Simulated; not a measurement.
# BaZrO3 (Pm-3m): from the cell to its phonons, part 2 of 2

Task: relax BaZrO3 (Pm-3m), then find its harmonic phonons.

DFT PBE, scalar-relativistic, plane waves, PAW.

So far. Step 3 (Tight relaxation): The forces vanish by symmetry and the pressure is 0.006 GPa, within the tolerances set. The cell now holds 15.11 Å³/atom. The relaxed cell has a = 4.227 Å (conventional setting).

## Step 4: Modes at Γ

The zone centre is the only wavevector solved here; it holds the modes that light can see, as far as symmetry allows. The response to a homogeneous field gives the Born charges and the dielectric tensor.

Contents of input.yaml:

```yaml
crystal:
  lattice:
    - [4.2271626591, 0.0, 0.0]
    - [0.0, 4.2271626591, 0.0]
    - [0.0, 0.0, 4.2271626591]
  atoms:
    - { symbol: Ba, position: [0.0, 0.0, 0.0] }
    - { symbol: Zr, position: [0.5, 0.5, 0.5] }
    - { symbol: O, position: [0.0, 0.5, 0.5] }
    - { symbol: O, position: [0.5, 0.0, 0.5] }
    - { symbol: O, position: [0.5, 0.5, 0.0] }
kpoints:
  mp_grid: { grid: [6, 6, 6] }
hamiltonian:
  xc: pbe
scf:
  occupations: { method: fixed }
output:
  eigenvalues: true
phonons:
  method: dfpt
  dielectric: true
  rigid_motions: translations
```

On the command line:

```sh
dft run input.yaml --threads 4 --pin off --max-ram 14336MiB --backend cpu --events-out ev --progress --plain --runs-dir out
```

Numbers of over 12 decimals in the logs are rounded to 6 here.

Log:

```text
[...]
Crystal: 5 atoms, lattice volume = 75.535 Å³
Basis set: ecut = 420 eV, 1419 PW (Γ), exchange–correlation on 60×60×60 points (8 copies of the dense FFT grid, shifted against one another)
Bands: 25, of which v1, the nominal top of the filled ones, is band 20 counted from 1 (19 counted from 0)
Symmetry: 48 space group operations
k-points: 80 of 216 (irreducible under 2 space group operations, time reversal used)
[...]
SCF iter   1: F=—  HF=-11844.694443 eV  |F-HF|=—  |Δ(HF+E_count)|=         —  Δρ=7.76e-4  dr2=1.81e-4  ethr=1.77e-3  ⟨swp⟩=4.3  Hψ=8621  notcnv=0  defer=178
[...]
SCF iter   9: F=-11844.694519 eV  HF=-11844.694519 eV  |F-HF|=7.28e-12  |Δ(HF+E_count)|=  2.55e-11  Δρ=7.14e-8  dr2=4.74e-12  ethr=1.00e-12  ⟨swp⟩=12.4  Hψ=13953  notcnv=0
SCF 1 converged in 9 iterations: F = -11844.694519 eV  dr2 = 4.74e-12
[...]
DFPT response loops at Γ: preconditioner auto → none (the input reference at scf.mixing.eps_inf says where Resta's filter doesn't serve); β = 0.50; Broyden in place of MSR1
── the response to a field inside a basis, on 6×6×6 k-points: an SCF that follows is theirs, and a resumed run solves both again ──
Bands: 21, of which v1, the nominal top of the filled ones, is band 20 counted from 1 (19 counted from 0)
k-points: 10 of 216
[...]
Eigensolver: Dense (10 Hₖ)
SCF iter   1: F=—  HF=-11844.692876 eV  |F-HF|=—  |Δ(HF+E_count)|=         —  Δρ=4.27e-4  dr2=2.45e-5  ethr=1.00e-1
[...]
SCF iter   4: F=-11844.692883 eV  HF=-11844.692883 eV  |F-HF|=3.39e-9  |Δ(HF+E_count)|=   6.71e-7  Δρ=4.40e-6  dr2=1.32e-8  ethr=2.57e-9
SCF 1 converged in 4 iterations: F = -11844.692883 eV  dr2 = 1.32e-8
[...]
SCF converged after 9 iterations
Free energy (F): -11844.694519 eV
[...]
Internal energy: -11844.694519 eV  (E = F + TS)
E sigma→0 (E₀):  -11844.694519 eV
Fermi energy:    9.499394 eV
[...]
--- Band table (eV; the first three rows and the last of 80) ---
  k-point 0: bands = [... 16 lower, 8.5386, 9.2750, 9.2750, 9.2750, 12.6791, 12.6791, 12.6791, 14.2108, ... 1 higher]
  k-point 1: bands = [... 16 lower, 8.3652, 8.6568, 9.1871, 9.1871, 12.7568, 13.2531, 13.2531, 14.6094, ... 1 higher]
  k-point 2: bands = [... 16 lower, 7.9938, 8.0606, 9.0764, 9.0764, 12.9299, 14.4027, 14.4027, 15.4446, ... 1 higher]
  k-point 79: bands = [... 16 lower, 7.0202, 9.4994, 9.4994, 9.4994, 15.4654, 15.4654, 15.4654, 16.2796, ... 1 higher]
--- Phonons (Γ-DFPT): 4 representative perturbations + reference, on 80 of 216 k-points (Σ response iterations 12) ---
  k mesh reduced under 2 symmetry operations, with k and −k counted as one. Each operation leaves every solved perturbation unchanged. A smaller set is not considered because the run solves the response to a homogeneous field
  ASR residual: 4.426e-4 → 0.000e0 eV/Å²; symmetrization residual: 4.097e-6 eV/Å²
  ASR residual per site (eV/Å²): 9.49e-6 4.43e-4 2.49e-4 2.49e-4 2.49e-4
  Γ frequencies (cm⁻¹): 0.00 0.00 0.00 86.16 86.16 86.16 181.17 181.17 181.17 186.00 186.00 186.00 471.73 471.73 471.73
  ε∞ (high-frequency dielectric tensor):
        4.866062     0.000000     0.000000
        0.000000     4.866062     0.000000
        0.000000     0.000000     4.866062
  ε⁰ (static dielectric tensor: ions relaxed, cell fixed):
       81.053118     0.000000     0.000000
        0.000000    81.053118     0.000000
        0.000000     0.000000    81.053118
  ε⁰ − ε∞ (ionic part):
       76.187056     0.000000     0.000000
        0.000000    76.187056     0.000000
        0.000000     0.000000    76.187056
  softest optical mode at Γ: 86.16 cm⁻¹; the repairs (sum rule, projections) moved no ω² at Γ by more than (2.30 cm⁻¹)²
  Born effective charges Z* (e; rows j = field, columns β = displacement):
    site 0:
         2.74114    0.00000   -0.00000
         0.00000    2.74114    0.00000
        -0.00000    0.00000    2.74114
    site 1:
         6.10657   -0.00000   -0.00000
         0.00000    6.10657    0.00000
        -0.00000    0.00000    6.10657
    site 2:
        -4.84035    0.00000   -0.00000
         0.00000   -2.00368    0.00000
        -0.00000    0.00000   -2.00368
    site 3:
        -2.00368   -0.00000    0.00000
         0.00000   -4.84035   -0.00000
         0.00000    0.00000   -2.00368
    site 4:
        -2.00368   -0.00000   -0.00000
        -0.00000   -2.00368    0.00000
        -0.00000    0.00000   -4.84035
  Z* charge neutrality: 1.147e-2 e pre-enforcement
  solved inside a basis spanned on kpoints, on 6×6×6 k-points, its susceptibility summed on 10×10×10: ε∞ is read to err by 1.6e-2, Z* by 3.4e-2 e (field_mesh: kpoints solves on kpoints); Z* is corrected for what the basis lacks
  optical modes at Γ without the LO–TO term, one row a degenerate level:
      ω (cm⁻¹)  modes    IR ((D/Å)²/amu)
         86.16      3            40.8843
        181.17      3            77.6084
        186.00      3             0.0000
        471.73      3            49.6778
  optical modes at Γ + LO–TO along q̂ = [1.0000, 0.0000, 0.0000]:
      ω (cm⁻¹)  modes    IR ((D/Å)²/amu)
         86.16      2            27.2562
        123.72      1             0.0977
        181.17      2            51.7390
        186.00      3             0.0000
        367.05      1             5.4192
        471.73      2            33.1185
        661.84      1            50.5400
  optical modes at Γ + LO–TO along q̂ = [0.0000, 1.0000, 0.0000]:
      ω (cm⁻¹)  modes    IR ((D/Å)²/amu)
         86.16      2            27.2562
        123.72      1             0.0977
        181.17      2            51.7390
        186.00      3             0.0000
        367.05      1             5.4192
        471.73      2            33.1185
        661.84      1            50.5400
  optical modes at Γ + LO–TO along q̂ = [0.0000, 0.0000, 1.0000]:
      ω (cm⁻¹)  modes    IR ((D/Å)²/amu)
         86.16      2            27.2562
        123.72      1             0.0977
        181.17      2            51.7390
        186.00      3             0.0000
        367.05      1             5.4192
        471.73      2            33.1185
        661.84      1            50.5400
```

The job ended after 29 s (4 threads of Arm Neoverse V2, shared host; peak memory 1 GiB).

The column dr2 measures how far the density is from self-consistency, as an energy; F and HF (Harris–Foulkes) agree once it is small.

This step gave:

- sum-rule residual before enforcement: 4.43e-4 eV/Å²
- miss of the charge sum rule: 0.01147 e
- estimated error of the dielectric tensor: 0.01627
- estimated error of the Born charges: 0.03411 e
- point group: m-3m
- highest optical mode at the zone centre (no LO-TO term): 471.7 cm⁻¹
- lowest optical zone-centre mode: 86.16 cm⁻¹
- mean high-frequency dielectric constant: 4.866
- largest Born charge (third of the trace): 6.107 e
- mean static dielectric constant: 81.05
- top of the zone-centre spectrum with the field: 661.8 cm⁻¹

Without the LO-TO term. Patterns of degenerate modes are one choice out of their space. The modes at Γ (shares of kinetic energy by element, %):

| mode | frequency (cm⁻¹) | symmetry | Ba % | Zr % | O % |
| --- | --- | --- | --- | --- | --- |
| 1 | 0.0 | acoustic | 50 | 33 | 17 |
| 2 | 0.0 | acoustic | 50 | 33 | 17 |
| 3 | 0.0 | acoustic | 50 | 33 | 17 |
| 4 | 86.2 | T1u | 42 | 9 | 49 |
| 5 | 86.2 | T1u | 42 | 9 | 49 |
| 6 | 86.2 | T1u | 42 | 9 | 49 |
| 7 | 181.2 | T1u | 8 | 57 | 35 |
| 8 | 181.2 | T1u | 8 | 57 | 35 |
| 9 | 181.2 | T1u | 8 | 57 | 35 |
| 10 | 186.0 | T2u | 0 | 0 | 100 |
| 11 | 186.0 | T2u | 0 | 0 | 100 |
| 12 | 186.0 | T2u | 0 | 0 | 100 |
| 13 | 471.7 | T1u | 0 | 1 | 99 |
| 14 | 471.7 | T1u | 0 | 1 | 99 |
| 15 | 471.7 | T1u | 0 | 1 | 99 |

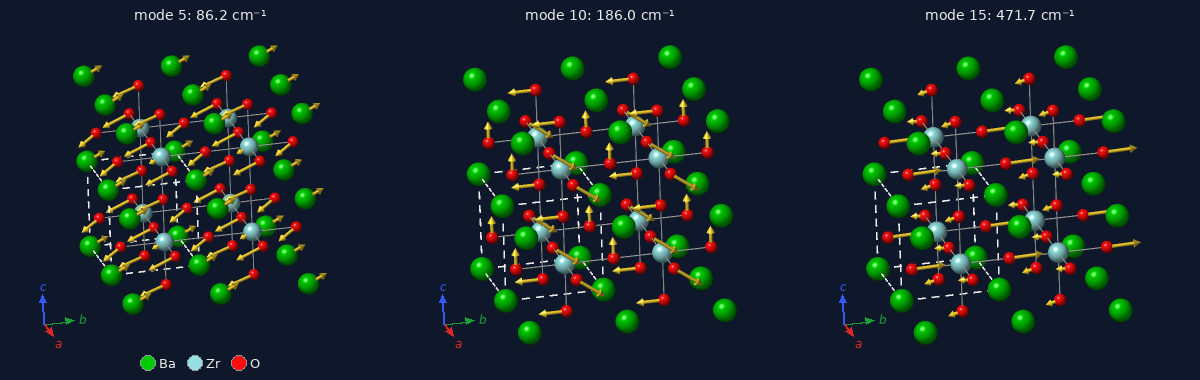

Displacement patterns of modes 5, 10 and 15 at Γ; arrows are exaggerated. 2×2×2 cells are drawn. Some periodic images of atoms are drawn too.

Optical modes at the zone centre, without and with the macroscopic field of the longitudinal modes; each column is sorted by frequency, so a row need not hold one and the same mode. Modes with and without the field, by row:

| rank among optical modes | no field (cm⁻¹) | q along (1, 0, 0) (cm⁻¹) |
| --- | --- | --- |
| 1 | 86.2 | 86.2 |
| 2 | 86.2 | 86.2 |
| 3 | 86.2 | 123.7 |
| 4 | 181.2 | 181.2 |
| 5 | 181.2 | 181.2 |
| 6 | 181.2 | 186 |
| 7 | 186 | 186 |
| 8 | 186 | 186 |
| 9 | 186 | 367.1 |
| 10 | 471.7 | 471.7 |
| 11 | 471.7 | 471.7 |
| 12 | 471.7 | 661.8 |

Born charge (rows field, columns displacement) (e), principal values of the symmetric part by kind of site:

| atom | atoms with these values | low | middle | high | mean |
| --- | --- | --- | --- | --- | --- |
| Ba1 | 1 | 2.74 | 2.74 | 2.74 | 2.74 |
| Zr2 | 1 | 6.11 | 6.11 | 6.11 | 6.11 |
| O3 | 3 | -4.84 | -2.00 | -2.00 | -2.95 |

In full for O3:

```
-4.84  0.00  0.00
 0.00 -2.00  0.00
 0.00  0.00 -2.00
```

High-frequency dielectric tensor:

```
4.87 0.00 0.00
0.00 4.87 0.00
0.00 0.00 4.87
```

Static dielectric tensor (ions relaxed, fixed cell):

```
81.05  0.00  0.00
 0.00 81.05  0.00
 0.00  0.00 81.05
```

Transverse modes. Lines of the infrared spectrum (strongest = 100):

| position (cm⁻¹) | label | relative intensity |
| --- | --- | --- |
| 86 | T1u | 53 |
| 181 | T1u | 100 |
| 186 | T2u | 0.0 |
| 472 | T1u | 64 |

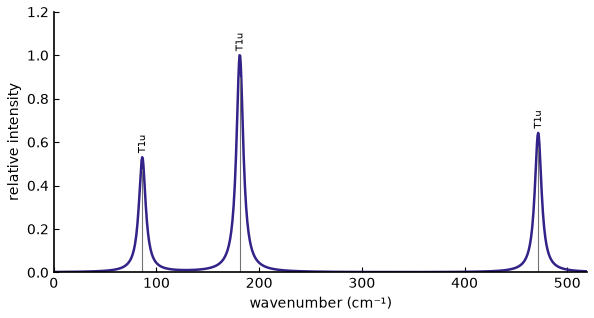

The infrared spectrum, broadened with Lorentzians of width 8 cm⁻¹; bars mark the lines.

Before it was imposed, the acoustic sum rule was missed by 4.4e-4 eV/Å² and the charge sum rule by 0.011 e. Small misses are needed for a sound result but don't prove that mesh and cutoff are converged. The lowest optical mode is real, 86.2 cm⁻¹.

## Step 5: Summary of results

```json
{
 "space group after relaxation (within 0.01 Å)": "Pm-3m",
 "volume per atom": "15.1 Å³",
 "gap on the k-mesh": "3.18 eV",
 "highest optical mode at the zone centre (no LO-TO term)": "472 cm⁻¹",
 "top of the zone-centre spectrum with the field": "662 cm⁻¹",
 "lowest optical zone-centre mode": "86.2 cm⁻¹",
 "mean high-frequency dielectric constant": "4.87",
 "mean static dielectric constant": "81.1",
 "largest Born charge (third of the trace)": "6.11 e",
 "imaginary modes at Γ (the only wavevector solved)": "none"
}
```

The structure is stable against zone-centre distortions, since no mode there is imaginary; other wavevectors were not solved, so zone-boundary instabilities are untested. Without the field, the optical modes at Γ span 86 to 472 cm⁻¹. No dispersion was computed. The highest mode in this list at Γ, 471.7 cm⁻¹, is mostly motion of O (99 % of the kinetic energy). With the macroscopic field of the longitudinal modes the top of the zone-centre spectrum lies at 662 cm⁻¹, against 472 cm⁻¹ without it. Lattice motion raises the mean dielectric constant from 4.866 to 81.05. The strongest infrared line is at 181 cm⁻¹. Spin-orbit coupling is left out, which can matter for the heavy elements here. These are harmonic frequencies at zero temperature: anharmonic shifts, linewidths and thermal expansion are left out.

Calculation against experiment:

```
                                       quantity  measured          PBE, PAW
                         lattice constant a (Å)    4.1947    4.227 (+0.8 %)
static dielectric constant (mean of the tensor)        36  81.05 (+125.1 %)
```

Measured values from pmc:9457899 (2022) and arxiv:1312.3131 (2013).

**Verdict.** The lattice constant a is off by +0.8 %: fair agreement. The static dielectric constant is off by +125.1 %. The grades are ours: good and fair within 0.7 and 1.5 % for the lattice constant a and 10 and 25 % for the static dielectric constant. For lattice constants and static dielectric constant the calculation has a static lattice, without zero-point motion or thermal expansion (measured at up to 300 K). As a rule both would widen the computed cell, so the excess over experiment is if anything larger than shown.

[Logs are printed without paths, hosts, clocks, repeated set-up lines and the standing remarks that a program may print on its own settings, such as how far it seeks lower states.]

[Hosts, paths, dates, database ids (printed as entryN), source tags and the programs' standing remarks are cut or masked in the printed files.]
